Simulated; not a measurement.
# GaH₄+ (triplet): one geometry, many settings at scale of all distances = 1.779

What do other methods and options give for GaH₄+ (triplet) at this geometry, and how long do they take?

The runs use an electronic-structure code, Gaussian basis; the settings change from run to run.

20 further runs of the same task are left out: 3 for a known fault of the program, 16 that didn't finish, 1 set aside as unsound or not needed.

## 1. The system

The geometry derives from a PBE0/def2-TZVP stationary point (not a proven minimum). All distances are scaled together. No spin-orbit coupling is included. The filled d shell of Ga may be among the frozen orbitals whatever the setting's name suggests; the logs give the count.

5 atoms, charge 1, spin multiplicity 3.

Atoms are counted from 1 here; the program's logs count them from 0.

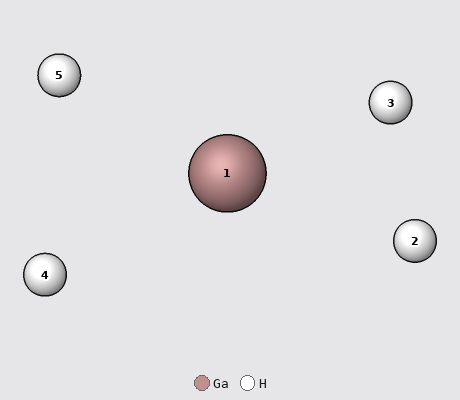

The geometry (gallium pink, hydrogen white); atoms are numbered from 1 in the order of the file.

## 2. CASCI(12,7)/STO-3G

File in.yaml:

```yaml
crystal:
  periodic: [false, false, false]
  atoms:
    - {symbol: Ga, position_ang: [0.000000, 0.000000, 0.000000]}
    - {symbol: H, position_ang: [1.160805, 1.181443, 2.408533]}
    - {symbol: H, position_ang: [-1.178614, -1.163634, 2.408554]}
    - {symbol: H, position_ang: [-1.163618, 1.160789, -2.417203]}
    - {symbol: H, position_ang: [1.181427, -1.178598, -2.399884]}
basis:
  gaussian: {orbitals: STO-3G, point_charges: [{charge: 0.50, position_ang: [5.457, -0.868, -0.014]}]}
total_charge: 1
magnetization: {spin_polarized: false, initial_magnetization: 2}
correlation: {active_space: {window: {electrons: 12, orbitals: 7}, fixed_orbitals: true}}
```

Started as:

```bash
dft run in.yaml --threads 1 --pin off --events-out ev --progress --plain --max-ram 2393MiB
```

Standard output:

```text
Functional definition: HF
  name "HF"
  cite "Fock, Z. Phys. 61, 126 (1930) doi:10.1007/BF01340294"
  parent pbe
  exchange = exact_x
  correlation = 0
218 factors; integrals over basis functions are off by at most 1.9e-5 eV
mean field evaluation 1: about -51757.4759 eV, gradient 8.1e0 eV
mean field evaluation 2: about -51757.4835 eV, gradient 8.1e0 eV
mean field evaluation 4: about -51758.7059 eV, gradient 3.2e0 eV
mean field evaluation 8: about -51758.9692 eV, gradient 1.7e0 eV
mean field evaluation 16: about -51761.5005 eV, gradient 8.7e0 eV
mean field evaluation 32: about -51762.1331 eV, gradient 2.4e-1 eV
mean field evaluation 64: about -51755.8138 eV, gradient 3.5e1 eV
mean field evaluation 96: about -51762.9472 eV, gradient 9.6e-1 eV
mean field evaluation 128: about -51763.1443 eV, gradient 1.7e-2 eV
mean field evaluation 160: about -51763.1440 eV, gradient 9.3e-2 eV
mean field evaluation 192: about -51763.1442 eV, gradient 3.3e-3 eV
mean field evaluation 224: about -51758.7007 eV, gradient 3.2e0 eV
mean field evaluation 256: about -51759.4799 eV, gradient 3.2e0 eV
mean field evaluation 288: about -51762.0398 eV, gradient 1.1e0 eV
mean field evaluation 320: about -51762.0783 eV, gradient 4.6e-1 eV
mean field -51763.14433652 eV, -1902.2604680478 hartree, gradient 2.7e-6 eV, S^2 2.000000; 24 other end points of the search recorded, 0 dependent functions left out
reference -51763.14433652 eV, -1902.2604680478 hartree; 18, 16 occupied and 4, 6 virtual orbitals, 218 factors
state -51763.14434089 eV, -1902.2604682084 hartree
Total energy: -51763.14434089 eV, -1902.2604682084 hartree
```

Run time: 3.9 s. Hardware: 1 thread of Arm Neoverse N1, shared host.

From the report: 49 determinants; active occupations 2.00, 2.00, 2.00, 2.00, 2.00, 1.00, 1.00. With so small a space the active step adds no correlation: the energy is the mean field's.

## 3. CCSD(T)/cc-pVDZ

File in.yaml:

```yaml
crystal:
  periodic: [false, false, false]
  atoms:
    - {symbol: Ga, position_ang: [0.000000, 0.000000, 0.000000]}
    - {symbol: H, position_ang: [1.160805, 1.181443, 2.408533]}
    - {symbol: H, position_ang: [-1.178614, -1.163634, 2.408554]}
    - {symbol: H, position_ang: [-1.163618, 1.160789, -2.417203]}
    - {symbol: H, position_ang: [1.181427, -1.178598, -2.399884]}
basis:
  gaussian: {orbitals: cc-pVDZ}
total_charge: 1
magnetization: {spin_polarized: true, initial_magnetization: 2}
hamiltonian: {xc: {name: B3LYP}}
correlation: {method: ccsd_t, electrons: outside_noble_gas}
accuracy: high
```

Launched as before.

Standard output (excerpt; [...] marks lines left out):

```text
Functional definition: B3LYP
  name "B3LYP"
  cite "Stephens, Devlin, Chabalowski & Frisch, J. Phys. Chem. 98, 11623 (1994) doi:10.1021/j100096a001"
  cite "Becke, Phys. Rev. A 38, 3098 (1988) doi:10.1103/PhysRevA.38.3098"
  cite "Lee, Yang & Parr, Phys. Rev. B 37, 785 (1988) doi:10.1103/PhysRevB.37.785"
  cite "Vosko, Wilk & Nusair, Can. J. Phys. 58, 1200 (1980) doi:10.1139/p80-159"
[...]
908 factors; integrals over basis functions are off by at most 4.4e-9 eV
[...]
mean field -52426.29866387 eV, -1926.6309400757 hartree, gradient 2.1e-8 eV, S^2 2.981078; 13 other end points of the search recorded, 0 dependent functions left out
14 core orbitals not correlated: weight in the atoms' cores, before any rotation towards them, 1.000 or more for the frozen orbitals, at most 0.000 for the correlated occupied ones
reference -52381.08448595 eV, -1924.9693496845 hartree; 4, 2 occupied and 29, 31 virtual orbitals, 908 factors
second order -0.75039537 eV of doubles, -0.17712691 eV of singles
cycle   1  -1.16552104 eV  change   -2.4e-1 eV  update   5.6e-2
[...]
cycle  55  -1.31202545 eV  change   1.1e-11 eV  update  4.5e-10
perturbative correction -0.00647206 eV, -0.0002378438 hartree
Total energy: -52382.40298347 eV, -1925.0178035744 hartree
```

It took 45 s on 1 thread of Arm Neoverse N1, shared host.

From the report: ⟨S²⟩ of the determinant 2.981 (pure triplet: 2.00); correlation -1.3185 eV; T1 0.041; largest double amplitude 0.06. The determinant is far from a pure spin state, so its energy mixes those of several spin states (harmless only where they are near-degenerate, as at dissociation). The orbitals are Kohn-Sham ones, so correlation energy and T1 don't compare with those on Hartree-Fock orbitals.

## 4. BCCD(T) on UHF/def2-mTZVP

in.yaml, as its differences from that of step 3:

```diff
@@ -9,7 +9,7 @@
 basis:
-  gaussian: {orbitals: cc-pVDZ}
+  gaussian: {orbitals: def2-mTZVP}
 total_charge: 1
 magnetization: {spin_polarized: true, initial_magnetization: 2}
-hamiltonian: {xc: {name: B3LYP}}
-correlation: {method: ccsd_t, electrons: outside_noble_gas}
+correlation: {method: bccd_t, electrons: outside_noble_gas}
 accuracy: high
+output: {forces: true}
```

Launched as before.

Standard output (excerpt; [...] marks lines left out):

```text
Functional definition: HF
  name "HF"
  cite "Fock, Z. Phys. 61, 126 (1930) doi:10.1007/BF01340294"
  parent pbe
[...]
861 factors; integrals over basis functions are off by at most 3.9e-9 eV
[...]
mean field -52382.37560295 eV, -1925.0167973590 hartree, gradient 4.6e-8 eV, S^2 3.006681; 12 other end points of the search recorded, 0 dependent functions left out
determinant -52382.37560295 eV, -1925.0167973590 hartree, with singles and doubles -52383.43617152 eV, -1925.0557725351 hartree
determinant -52378.71786702 eV, -1924.8823780430 hartree, with singles and doubles -52378.97844438 eV, -1924.8919540840 hartree
determinant -52378.51406353 eV, -1924.8748884026 hartree, with singles and doubles -52378.79545903 eV, -1924.8852294966 hartree
determinant -52377.97875693 eV, -1924.8552162480 hartree, with singles and doubles -52378.19438489 eV, -1924.8631404293 hartree
[...]
reference -52382.37560295 eV, -1925.0167973590 hartree; 4, 2 occupied and 30, 32 virtual orbitals, 861 factors
second order -0.71995053 eV of doubles, -0.00000000 eV of singles
cycle   1  -1.05100127 eV  change   -2.5e-2 eV  update   9.6e-3
[...]
cycle  59  -1.05712190 eV  change   3.9e-10 eV  update  6.5e-10
perturbative correction -0.00491608 eV, -0.0001806626 hartree
[...]
WARN: the results are in doubt because the forces break the atoms' symmetry
Total energy: -52383.43764093 eV, -1925.0558265347 hartree
Atom 0 at     0.000000     0.000000     0.000000 Å, force     0.035793     0.035691    -0.025429 eV/Å
Atom 1 at     1.160805     1.181443     2.408533 Å, force    -0.008958    -0.009083    -0.014003 eV/Å
Atom 2 at    -1.178614    -1.163634     2.408554 Å, force    -0.021394    -0.021171     0.037132 eV/Å
Atom 3 at    -1.163618     1.160789    -2.417203 Å, force    -0.014025     0.008558     0.001066 eV/Å
Atom 4 at     1.181427    -1.178598    -2.399884 Å, force     0.008584    -0.013996     0.001233 eV/Å
Dipole moment:     0.000528     0.000551     0.002905 e Å
In doubt: the forces break the atoms' symmetry
```

It took 25 s on 1 thread of Arm Neoverse N1, shared host.

From the report: ⟨S²⟩ of the determinant 3.007 (pure triplet: 2.00); correlation -1.0620 eV; largest double amplitude 0.07. The determinant is far from a pure spin state, so its energy mixes those of several spin states (harmless only where they are near-degenerate, as at dissociation). Mind the lines of doubt at the end of the log.

## 5. HF/cc-pVDZ

in.yaml, as its differences from that of step 4:

```diff
@@ -9,7 +9,6 @@
 basis:
-  gaussian: {orbitals: def2-mTZVP}
+  gaussian: {orbitals: cc-pVDZ, fitting: {mean_field: def2-universal-jkfit}}
 total_charge: 1
-magnetization: {spin_polarized: true, initial_magnetization: 2}
-correlation: {method: bccd_t, electrons: outside_noble_gas}
-accuracy: high
-output: {forces: true}
+magnetization: {spin_polarized: false, initial_magnetization: 2}
+hamiltonian: {xc: hf}
+output: {forces: true, orbitals: {seedname: orbitals}}
```

Launched as before.

Standard output (excerpt; [...] marks lines left out):

```text
Functional definition: HF
  name "HF"
  cite "Fock, Z. Phys. 61, 126 (1930) doi:10.1007/BF01340294"
  parent pbe
[...]
338 factors; integrals over basis functions are off by at most 6.0e-1 eV
[...]
mean field -52376.68590167 eV, -1924.8077046936 hartree, gradient 8.7e-6 eV, S^2 2.000000; 4 other end points of the search recorded, 0 dependent functions left out
[...]
reference -52376.68590167 eV, -1924.8077046936 hartree; 18, 16 occupied and 29, 31 virtual orbitals, 338 factors
WARN: the results are in doubt because the forces break the atoms' symmetry
Total energy: -52376.68590167 eV, -1924.8077046936 hartree
Atom 0 at     0.000000     0.000000     0.000000 Å, force     1.571086     0.001908     0.005801 eV/Å
Atom 1 at     1.160805     1.181443     2.408533 Å, force    -0.716267    -0.596370    -1.319165 eV/Å
Atom 2 at    -1.178614    -1.163634     2.408554 Å, force    -0.063722    -0.064795     0.029319 eV/Å
Atom 3 at    -1.163618     1.160789    -2.417203 Å, force    -0.063661     0.064640    -0.029789 eV/Å
Atom 4 at     1.181427    -1.178598    -2.399884 Å, force    -0.727436     0.594616     1.313834 eV/Å
Dipole moment:     0.153947     0.000187     0.000568 e Å
In doubt: the forces break the atoms' symmetry
```

Run time: 1.5 s. Hardware: 1 thread of Arm Neoverse N1, shared host.

Mind the lines of doubt at the end of the log.

## 6. BCCD on ROHF/cc-pVDZ

in.yaml, as its differences from that of step 5:

```diff
@@ -9,6 +9,6 @@
 basis:
-  gaussian: {orbitals: cc-pVDZ, fitting: {mean_field: def2-universal-jkfit}}
+  gaussian: {orbitals: cc-pVDZ}
 total_charge: 1
 magnetization: {spin_polarized: false, initial_magnetization: 2}
-hamiltonian: {xc: hf}
-output: {forces: true, orbitals: {seedname: orbitals}}
+correlation: {method: bccd, electrons: valence}
+scf: {lower_state_search: off}
```

Same command.

Standard output (excerpt; [...] marks lines left out):

```text
Functional definition: HF
  name "HF"
  cite "Fock, Z. Phys. 61, 126 (1930) doi:10.1007/BF01340294"
  parent pbe
[...]
494 factors; integrals over basis functions are off by at most 5.2e-4 eV
[...]
mean field -52376.68772435 eV, -1924.8077716759 hartree, gradient 3.1e-6 eV, S^2 2.000000; 0 other end points of the search recorded, 0 dependent functions left out
9 core orbitals not correlated: weight in the atoms' cores, before any rotation towards them, 1.000 or more for the frozen orbitals, at most 0.000 for the correlated occupied ones
reference -52376.68772435 eV, -1924.8077716759 hartree; 9, 7 occupied and 29, 31 virtual orbitals, 494 factors
second order -3.81328627 eV of doubles, -0.00551478 eV of singles
cycle   1  -3.10901393 eV  change    -1.1e0 eV  update   1.6e-1
[...]
cycle  39  -6.27506299 eV  change   -7.8e-6 eV  update   4.5e-6
WARN: these amplitudes may be one of several solutions (largest doubles amplitude 0.88, level shift 7.90 eV)
Total energy: -52382.96278735 eV, -1925.0383759875 hartree
Checks for a lower state left out: stability, starts, cluster_reference, orbital_swaps, neighbouring_geometries, increment
```

It took 7.5 s on 1 thread of Arm Neoverse N1, shared host.

From the report: correlation -6.2751 eV; largest double amplitude 0.88. The report flags that the cluster equations may have other roots.

(Part 1 of 2 ends here.)
